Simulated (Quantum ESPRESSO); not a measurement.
# Sm2O3: cost and accuracy of the k mesh

Wanted: the cheapest choice of the k mesh that holds the magnetic results of Sm2O3.

Method: PBE with U = 7.5 eV on Sm f (atomic projectors); plane waves with SSSP 1.3 efficiency PBE potentials, no spin-orbit coupling (settings of the first rung), in Quantum ESPRESSO 7.5.

## 1. Set-up

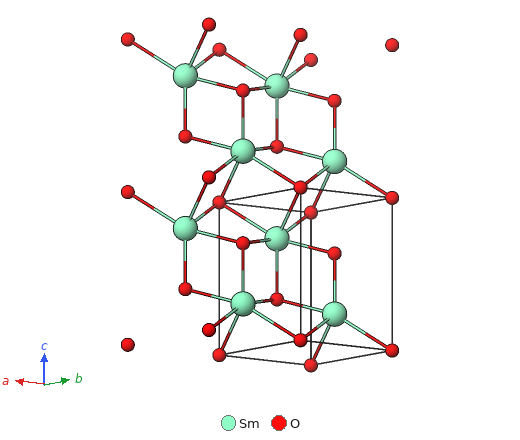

Start, viewed from a free direction; samarium green, oxygen red. 2×1×2 cells are drawn. Bonds to atoms that aren't drawn are left out. Some periodic images of atoms are drawn too.

The cell comes from Materials Project 2023-11-01, a database of computed structures, and need not be the stable phase.

## 2. Rung 1, start ferro ++

File pw.in:

```
&CONTROL
  calculation = 'scf'
  prefix = 'pwscf'
  outdir = './tmp'
  pseudo_dir = './pseudo'
  disk_io = 'nowf'
/
&SYSTEM
  ibrav = 0
  nat = 5
  ntyp = 2
  ecutwfc = 55
  ecutrho = 440
  nbnd = 39
  occupations = 'smearing'
  smearing = 'fd'
  degauss = 0.00367493
  nspin = 2
  starting_magnetization(1) = 0.3125
  starting_magnetization(2) = 0
/
&ELECTRONS
  conv_thr = 1d-08
  electron_maxstep = 150
  mixing_beta = 0.3
/
ATOMIC_SPECIES
Sm    150.3600 Sm.paw.z_16.atompaw.wentzcovitch.v1.2.upf
O      15.9990 O.pbe-n-kjpaw_psl.0.1.UPF
CELL_PARAMETERS bohr
   7.1407506932    0.0000000000    0.0000000000
  -3.5703753466    6.1840715025    0.0000000000
   0.0000000000    0.0000000000   11.2293412255
ATOMIC_POSITIONS crystal
Sm      0.6666666700    0.3333333300    0.7515948500
Sm      0.3333333300    0.6666666700    0.2484051500
O       0.6666666700    0.3333333300    0.3545858900
O       0.3333333300    0.6666666700    0.6454141100
O       0.0000000000    0.0000000000    0.0000000000
K_POINTS automatic
2 2 1 0 0 0
HUBBARD {atomic}
U Sm-4f 7.5000
```

Command:

```console
$ OMP_NUM_THREADS=1 mpirun -n 4 pw.x -in pw.in > pw.out
```

The program printed:

```text
Program PWSCF v.7.5 starts

     file Sm.paw.z_16.atompaw.wentzcovitch.v1.2.upf: wavefunction(s)  6S 0P 5D 0D 4F 0F renormalized
     file O.pbe-n-kjpaw_psl.0.1.UPF: wavefunction(s)  2P renormalized
     Message from routine setup:
     using ibrav=0 with symmetry is DISCOURAGED, use correct ibrav instead

     R & G space division:  proc/nbgrp/npool/nimage =       4
     Subspace diagonalization in iterative solution of the eigenvalue problem:

     Parallelization info
     --------------------
     sticks:   dense  smooth     PW     G-vecs:    dense   smooth      PW
     Min         382     192     52                19314     6838    1028
     Max         383     193     53                19321     6843    1035
     Sum        1531     769    211                77277    27365    4127

     Using Slab Decomposition

     bravais-lattice index     =            0
     lattice parameter (alat)  =       7.1408  a.u.
     unit-cell volume          =     495.8755 (a.u.)^3
     number of atoms/cell      =            5
     number of atomic types    =            2
     number of electrons       =        50.00
     number of Kohn-Sham states=           39
     kinetic-energy cutoff     =      55.0000  Ry
     charge density cutoff     =     440.0000  Ry
     scf convergence threshold =      1.0E-08
     mixing beta               =       0.3000
     number of iterations used =            8  plain     mixing
     Exchange-correlation= SLA  PW   PBX  PBC
                           (   1   4   3   4   0   0   0)
     Hubbard projectors: atomic
     Hubbard parameters of DFT+U (Dudarev formulation) in eV:
     U(Sm-4f) =  7.5000

     Internal variables: lda_plus_u =T, lda_plus_u_kind = 0

     Internal variables: orbital_resolved =F, hub_pot_fix =F, apply_U = F

     celldm(1)=   7.140751  celldm(2)=   0.000000  celldm(3)=   0.000000
     celldm(4)=   0.000000  celldm(5)=   0.000000  celldm(6)=   0.000000

     crystal axes: (cart. coord. in units of alat)
               a(1) = (   1.000000   0.000000   0.000000 )
               a(2) = (  -0.500000   0.866025   0.000000 )
               a(3) = (   0.000000   0.000000   1.572572 )

     reciprocal axes: (cart. coord. in units 2 pi/alat)
               b(1) = (  1.000000  0.577350 -0.000000 )
               b(2) = (  0.000000  1.154701  0.000000 )
               b(3) = (  0.000000 -0.000000  0.635901 )

     PseudoPot. # 1 for Sm read from file:
     Sm.paw.z_16.atompaw.wentzcovitch.v1.2.upf
     Pseudo is Projector augmented-wave + core cor, Zval = 16.0

     PseudoPot. # 2 for O  read from file:
     O.pbe-n-kjpaw_psl.0.1.UPF
     Pseudo is Projector augmented-wave + core cor, Zval =  6.0

     atomic species   valence    mass     pseudopotential
     Sm               16.00   150.36000     Sm( 1.00)
     O                 6.00    15.99900     O ( 1.00)

     Starting magnetic structure
     atomic species   magnetization
     Sm              0.312
     O               0.000

     12 Sym. Ops., with inversion, found

   Cartesian axes

     site n.     atom                  positions (alat units)
         1        Sm     tau(   1) = (   0.5000000   0.2886751   1.1819367  )
         2        Sm     tau(   2) = (  -0.0000000   0.5773503   0.3906349  )
         3        O      tau(   3) = (   0.5000000   0.2886751   0.5576117  )
         4        O      tau(   4) = (  -0.0000000   0.5773503   1.0149599  )
         5        O      tau(   5) = (   0.0000000   0.0000000   0.0000000  )

     number of k points=     2  Fermi-Dirac smearing, width (Ry)=  0.0037
                       cart. coord. in units 2pi/alat
        k(    1) = (   0.0000000   0.0000000   0.0000000), wk =   0.2500000
        k(    2) = (   0.0000000  -0.5773503   0.0000000), wk =   0.7500000

     Dense  grid:    77277 G-vectors     FFT dimensions: (  48,  48,  75)

     Smooth grid:    27365 G-vectors     FFT dimensions: (  36,  36,  54)

     Generating pointlists ...
     new r_m :   0.2479 (alat units)  1.7703 (a.u.) for type    1
     new r_m :   0.2479 (alat units)  1.7703 (a.u.) for type    2

     Initial potential from superposition of free atoms

     starting charge      49.9888, renormalised to      50.0000

     STARTING HUBBARD OCCUPATIONS:

     =================== HUBBARD OCCUPATIONS ===================
     ------------------------ ATOM    1 ------------------------
     Tr[ns(  1)] (up, down, total) =   5.00000  0.00000  5.00000
     Atomic magnetic moment for atom   1 =   5.00000
     [... lines left out ...]
     ------------------------ ATOM    2 ------------------------
     Tr[ns(  2)] (up, down, total) =   5.00000  0.00000  5.00000
     Atomic magnetic moment for atom   2 =   5.00000
     [... lines left out ...]
     Number of occupied Hubbard levels =   10.0000

     Atomic wfc used for Hubbard projectors are NOT orthogonalized

     Starting wfcs are   76 randomized atomic wfcs
     Checking if some PAW data can be deallocated...

     Self-consistent Calculation

     iteration #  1     ecut=    55.00 Ry     beta= 0.30
     Davidson diagonalization with overlap
     ethr =  1.00E-02,  avg # of iterations =  3.0

     =================== HUBBARD OCCUPATIONS ===================
     ------------------------ ATOM    1 ------------------------
     Tr[ns(  1)] (up, down, total) =   5.20604  0.04457  5.25060
     Atomic magnetic moment for atom   1 =   5.16147
     [... lines left out ...]
     ------------------------ ATOM    2 ------------------------
     Tr[ns(  2)] (up, down, total) =   5.20604  0.04457  5.25060
     Atomic magnetic moment for atom   2 =   5.16147
     [... lines left out ...]
     Number of occupied Hubbard levels =   10.5012

     total energy              =   -1333.11653651 Ry
     estimated scf accuracy    <       1.72701515 Ry

     total magnetization       =    10.00 Bohr mag/cell
     absolute magnetization    =    10.89 Bohr mag/cell

     iteration #  2     ecut=    55.00 Ry     beta= 0.30
     Davidson diagonalization with overlap
     ethr =  3.45E-03,  avg # of iterations =  2.0

     total energy              =   -1333.47907425 Ry
     estimated scf accuracy    <       1.43998356 Ry

     total magnetization       =    11.51 Bohr mag/cell
     absolute magnetization    =    12.79 Bohr mag/cell

     [... further iterations left out ...]

     iteration # 34     ecut=    55.00 Ry     beta= 0.30
     Davidson diagonalization with overlap
     ethr =  8.60E-11,  avg # of iterations =  2.0

     total energy              =   -1333.90313389 Ry
     estimated scf accuracy    <       0.00000001 Ry

     total magnetization       =    10.00 Bohr mag/cell
     absolute magnetization    =    11.29 Bohr mag/cell

     iteration # 35     ecut=    55.00 Ry     beta= 0.30
     Davidson diagonalization with overlap
     ethr =  2.68E-11,  avg # of iterations =  2.8

     Magnetic moment per site  (integrated on atomic sphere of radius R)
     atom   1 (R=0.248)  charge= 11.5751  magn=  5.0523
     atom   2 (R=0.248)  charge= 11.5751  magn=  5.0523
     atom   3 (R=0.248)  charge=  6.1191  magn= -0.2097
     atom   4 (R=0.248)  charge=  6.1191  magn= -0.2097
     atom   5 (R=0.248)  charge=  5.9337  magn= -0.2146

     End of self-consistent calculation

     =================== HUBBARD OCCUPATIONS ===================
     ------------------------ ATOM    1 ------------------------
     Tr[ns(  1)] (up, down, total) =   5.32475  0.05880  5.38354
     Atomic magnetic moment for atom   1 =   5.26595
     [... lines left out ...]
     ------------------------ ATOM    2 ------------------------
     Tr[ns(  2)] (up, down, total) =   5.32475  0.05880  5.38354
     Atomic magnetic moment for atom   2 =   5.26595
     [... lines left out ...]
     Number of occupied Hubbard levels =   10.7671

     [... lines left out ...]
     the Fermi energy is    11.5968 ev

!    total energy              =   -1333.90313396 Ry
     total all-electron energy =     -1660.443811 Ry
     estimated scf accuracy    <          3.0E-09 Ry
     smearing contrib. (-TS)   =      -0.00315418 Ry
     internal energy E=F+TS    =   -1333.89997977 Ry

     The total energy is F=E-TS. E is the sum of the following terms:
     one-electron contribution =    -100.20280475 Ry
     hartree contribution      =      95.77770270 Ry
     xc contribution           =     -60.09993903 Ry
     ewald contribution        =    -343.07442642 Ry
     Hubbard energy            =       0.30227154 Ry
     one-center paw contrib.   =    -926.60278381 Ry

     total magnetization       =    10.00 Bohr mag/cell
     absolute magnetization    =    11.29 Bohr mag/cell

     convergence has been achieved in  35 iterations

=------------------------------------------------------------------------------=
   JOB DONE.
=------------------------------------------------------------------------------=
```

Run time: 1.9 min. Hardware: 4 MPI ranks of AMD EPYC 7R13 (Zen 3), shared host; peak memory 1 GiB; 7.5 min of CPU time.

Spin moment in the atom's sphere by atom:

```tsv
atom	spin moment in the atom's sphere (μB)
Sm1	5.05
Sm2	5.05
O3	-0.21
O4	-0.21
O5	-0.21
```

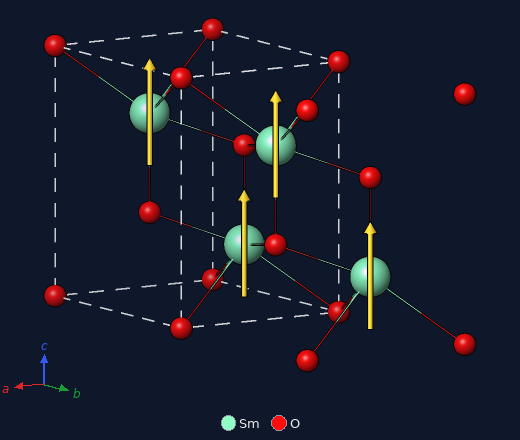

Spin moment in the atom's sphere as arrows, the longest 5.05 μB. Up and down stand for the sign. Arrows give size and sign along the axis of quantisation, drawn up and down the page. Bonds to atoms that aren't drawn are left out. 1×2×1 cells are drawn. Some periodic images of atoms are drawn too.

This step gave:

```
magnetization : 10 μB
final state   : ferromagnetic
```

## 3. Rung 1, start antiferro +-

File pw.in:

```
&CONTROL
  calculation = 'scf'
  prefix = 'pwscf'
  outdir = './tmp'
  pseudo_dir = './pseudo'
  disk_io = 'nowf'
/
&SYSTEM
  ibrav = 0
  nat = 5
  ntyp = 3
  ecutwfc = 55
  ecutrho = 440
  nbnd = 34
  occupations = 'smearing'
  smearing = 'fd'
  degauss = 0.00367493
  nspin = 2
  starting_magnetization(1) = 0.3125
  starting_magnetization(2) = -0.3125
  starting_magnetization(3) = 0
/
&ELECTRONS
  conv_thr = 1d-08
  electron_maxstep = 150
  mixing_beta = 0.3
/
ATOMIC_SPECIES
Sm1   150.3600 Sm.paw.z_16.atompaw.wentzcovitch.v1.2.upf
Sm2   150.3600 Sm.paw.z_16.atompaw.wentzcovitch.v1.2.upf
O      15.9990 O.pbe-n-kjpaw_psl.0.1.UPF
CELL_PARAMETERS bohr
   7.1407506932    0.0000000000    0.0000000000
  -3.5703753466    6.1840715025    0.0000000000
   0.0000000000    0.0000000000   11.2293412255
ATOMIC_POSITIONS crystal
Sm1     0.6666666700    0.3333333300    0.7515948500
Sm2     0.3333333300    0.6666666700    0.2484051500
O       0.6666666700    0.3333333300    0.3545858900
O       0.3333333300    0.6666666700    0.6454141100
O       0.0000000000    0.0000000000    0.0000000000
K_POINTS automatic
2 2 1 0 0 0
HUBBARD {atomic}
U Sm1-4f 7.5000
U Sm2-4f 7.5000
```

The program printed:

```text
     [... lines left out ...]
Program PWSCF v.7.5 starts
     [... lines left out ...]
     number of atoms/cell      =            5
     [... lines left out ...]
     number of electrons       =        50.00
     number of Kohn-Sham states=           34
     kinetic-energy cutoff     =      55.0000  Ry
     charge density cutoff     =     440.0000  Ry
     scf convergence threshold =      1.0E-08
     [... lines left out ...]
      6 Sym. Ops. (no inversion) found
     [... lines left out ...]
     number of k points=     2  Fermi-Dirac smearing, width (Ry)=  0.0037
     [... lines left out ...]
     iteration # 90     ecut=    55.00 Ry     beta= 0.30
     [... lines left out ...]
     Magnetic moment per site  (integrated on atomic sphere of radius R)
     atom   1 (R=0.248)  charge= 11.6169  magn=  5.1385
     atom   2 (R=0.248)  charge= 11.5634  magn= -5.0262
     atom   3 (R=0.248)  charge=  6.1285  magn=  0.0766
     atom   4 (R=0.248)  charge=  6.1009  magn= -0.2070
     atom   5 (R=0.248)  charge=  5.9261  magn= -0.0660
     [... lines left out ...]
     Tr[ns(  1)] (up, down, total) =   5.44742  0.05410  5.50151
     [... lines left out ...]
     Tr[ns(  2)] (up, down, total) =   0.05865  5.28782  5.34647
     [... lines left out ...]
     the Fermi energy is    11.5160 ev
!    total energy              =   -1333.87724427 Ry
     [... lines left out ...]
     estimated scf accuracy    <          6.7E-09 Ry
     smearing contrib. (-TS)   =      -0.00543296 Ry
     [... lines left out ...]
     total magnetization       =    -0.05 Bohr mag/cell
     absolute magnetization    =    11.07 Bohr mag/cell
     convergence has been achieved in  90 iterations
```

The job ended after 5.5 min (4 MPI ranks; peak memory 1.1 GiB; 22 min of CPU time).

Spin moment in the atom's sphere by atom:

```tsv
atom	spin moment in the atom's sphere (μB)
Sm1	5.14
Sm2	-5.03
O3	0.08
O4	-0.21
O5	-0.07
```

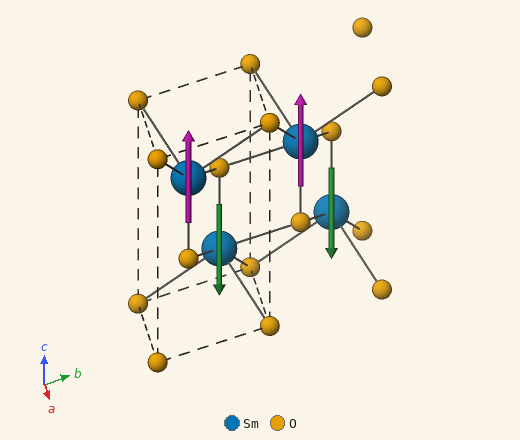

Spin moment in the atom's sphere as arrows, the longest 5.14 μB. Up and down stand for the sign. Arrows give size and sign along the axis of quantisation, drawn up and down the page. The two directions have two colours. Bonds to atoms that aren't drawn are left out. 1×2×1 cells are drawn. Some periodic images of atoms are drawn too.

Read from the output:

```
magnetization : -0.047 μB
final state   : antiferromagnetic
```

## 4. Rung 2, start ferro ++

File pw.in:

```
&CONTROL
  calculation = 'scf'
  prefix = 'pwscf'
  outdir = './tmp'
  pseudo_dir = './pseudo'
  disk_io = 'nowf'
/
&SYSTEM
  ibrav = 0
  nat = 5
  ntyp = 2
  ecutwfc = 55
  ecutrho = 440
  nbnd = 39
  occupations = 'smearing'
  smearing = 'fd'
  degauss = 0.00367493
  nspin = 2
  starting_magnetization(1) = 0.3125
  starting_magnetization(2) = 0
/
&ELECTRONS
  conv_thr = 1d-08
  electron_maxstep = 150
  mixing_beta = 0.3
/
ATOMIC_SPECIES
Sm    150.3600 Sm.paw.z_16.atompaw.wentzcovitch.v1.2.upf
O      15.9990 O.pbe-n-kjpaw_psl.0.1.UPF
CELL_PARAMETERS bohr
   7.1407506932    0.0000000000    0.0000000000
  -3.5703753466    6.1840715025    0.0000000000
   0.0000000000    0.0000000000   11.2293412255
ATOMIC_POSITIONS crystal
Sm      0.6666666700    0.3333333300    0.7515948500
Sm      0.3333333300    0.6666666700    0.2484051500
O       0.6666666700    0.3333333300    0.3545858900
O       0.3333333300    0.6666666700    0.6454141100
O       0.0000000000    0.0000000000    0.0000000000
K_POINTS automatic
4 4 2 0 0 0
HUBBARD {atomic}
U Sm-4f 7.5000
```

Command:

```console
$ OMP_NUM_THREADS=1 mpirun -n 4 pw.x -nk 4 -in pw.in > pw.out
```

The program printed:

```text
     [... lines left out ...]
Program PWSCF v.7.5 starts
     [... lines left out ...]
     number of atoms/cell      =            5
     [... lines left out ...]
     number of electrons       =        50.00
     number of Kohn-Sham states=           39
     kinetic-energy cutoff     =      55.0000  Ry
     charge density cutoff     =     440.0000  Ry
     scf convergence threshold =      1.0E-08
     [... lines left out ...]
     12 Sym. Ops., with inversion, found
     [... lines left out ...]
     number of k points=     8  Fermi-Dirac smearing, width (Ry)=  0.0037
     [... lines left out ...]
     iteration # 34     ecut=    55.00 Ry     beta= 0.30
     [... lines left out ...]
     Magnetic moment per site  (integrated on atomic sphere of radius R)
     atom   1 (R=0.248)  charge= 11.5566  magn=  5.0220
     atom   2 (R=0.248)  charge= 11.5566  magn=  5.0220
     atom   3 (R=0.248)  charge=  6.1085  magn= -0.1679
     atom   4 (R=0.248)  charge=  6.1085  magn= -0.1679
     atom   5 (R=0.248)  charge=  5.9321  magn= -0.2109
     [... lines left out ...]
     Tr[ns(  1)] (up, down, total) =   5.28009  0.05771  5.33780
     [... lines left out ...]
     Tr[ns(  2)] (up, down, total) =   5.28009  0.05771  5.33780
     [... lines left out ...]
     the Fermi energy is    11.5609 ev
!    total energy              =   -1333.94927448 Ry
     [... lines left out ...]
     estimated scf accuracy    <          8.8E-09 Ry
     smearing contrib. (-TS)   =      -0.00417898 Ry
     [... lines left out ...]
     total magnetization       =    10.00 Bohr mag/cell
     absolute magnetization    =    11.12 Bohr mag/cell
     convergence has been achieved in  34 iterations
```

Wall time 2.1 min (4 MPI ranks); peak memory 1.2 GiB; 8.2 min of CPU time.

This step gave:

```yaml
magnetization: 10 μB
final_state: ferromagnetic
largest_moment: 5.022 μB
```

## 5. Rung 2, start antiferro +-

File pw.in:

```
&CONTROL
  calculation = 'scf'
  prefix = 'pwscf'
  outdir = './tmp'
  pseudo_dir = './pseudo'
  disk_io = 'nowf'
/
&SYSTEM
  ibrav = 0
  nat = 5
  ntyp = 3
  ecutwfc = 55
  ecutrho = 440
  nbnd = 34
  occupations = 'smearing'
  smearing = 'fd'
  degauss = 0.00367493
  nspin = 2
  starting_magnetization(1) = 0.3125
  starting_magnetization(2) = -0.3125
  starting_magnetization(3) = 0
/
&ELECTRONS
  conv_thr = 1d-08
  electron_maxstep = 150
  mixing_beta = 0.3
/
ATOMIC_SPECIES
Sm1   150.3600 Sm.paw.z_16.atompaw.wentzcovitch.v1.2.upf
Sm2   150.3600 Sm.paw.z_16.atompaw.wentzcovitch.v1.2.upf
O      15.9990 O.pbe-n-kjpaw_psl.0.1.UPF
CELL_PARAMETERS bohr
   7.1407506932    0.0000000000    0.0000000000
  -3.5703753466    6.1840715025    0.0000000000
   0.0000000000    0.0000000000   11.2293412255
ATOMIC_POSITIONS crystal
Sm1     0.6666666700    0.3333333300    0.7515948500
Sm2     0.3333333300    0.6666666700    0.2484051500
O       0.6666666700    0.3333333300    0.3545858900
O       0.3333333300    0.6666666700    0.6454141100
O       0.0000000000    0.0000000000    0.0000000000
K_POINTS automatic
4 4 2 0 0 0
HUBBARD {atomic}
U Sm1-4f 7.5000
U Sm2-4f 7.5000
```

The program printed:

```text
     [... lines left out ...]
Program PWSCF v.7.5 starts
     [... lines left out ...]
     number of atoms/cell      =            5
     [... lines left out ...]
     number of electrons       =        50.00
     number of Kohn-Sham states=           34
     kinetic-energy cutoff     =      55.0000  Ry
     charge density cutoff     =     440.0000  Ry
     scf convergence threshold =      1.0E-08
     [... lines left out ...]
      6 Sym. Ops. (no inversion) found
     [... lines left out ...]
     number of k points=     8  Fermi-Dirac smearing, width (Ry)=  0.0037
     [... lines left out ...]
     iteration # 64     ecut=    55.00 Ry     beta= 0.30
     [... lines left out ...]
     Magnetic moment per site  (integrated on atomic sphere of radius R)
     atom   1 (R=0.248)  charge= 11.5504  magn=  5.0086
     atom   2 (R=0.248)  charge= 11.4729  magn= -4.8462
     atom   3 (R=0.248)  charge=  6.1331  magn= -0.0092
     atom   4 (R=0.248)  charge=  6.1234  magn= -0.0985
     atom   5 (R=0.248)  charge=  5.9499  magn= -0.0851
     [... lines left out ...]
     Tr[ns(  1)] (up, down, total) =   5.25788  0.05902  5.31690
     [... lines left out ...]
     Tr[ns(  2)] (up, down, total) =   0.06785  5.02836  5.09621
     [... lines left out ...]
     the Fermi energy is    11.7008 ev
!    total energy              =   -1334.04483467 Ry
     [... lines left out ...]
     estimated scf accuracy    <          4.6E-09 Ry
     smearing contrib. (-TS)   =      -0.00347709 Ry
     [... lines left out ...]
     total magnetization       =     0.00 Bohr mag/cell
     absolute magnetization    =    10.51 Bohr mag/cell
     convergence has been achieved in  64 iterations
```

Run time: 4.3 min. Hardware: 4 MPI ranks; peak memory 1.2 GiB; 17 min of CPU time.

Numbers from this step:

| Quantity | Value |
| --- | --- |
| magnetization | 0 μB |
| final state | antiferromagnetic |
| largest moment | 5.009 μB |

(Continued in part 2 of 2.)

[Logs and program files are shortened in this print: banners, set-up blocks, solver, clock and traceback lines can be left out without a mark of their own.]

[Logs are printed without paths, hosts, clocks, repeated set-up lines and the standing remarks that a program may print on its own settings, such as how far it seeks lower states.]

[Hosts, paths, dates, database ids (printed as entryN), source tags and the programs' standing remarks are cut or masked in the printed files.]

[Where a cell is said to come from a database of computed structures, the database is the Materials Project.]
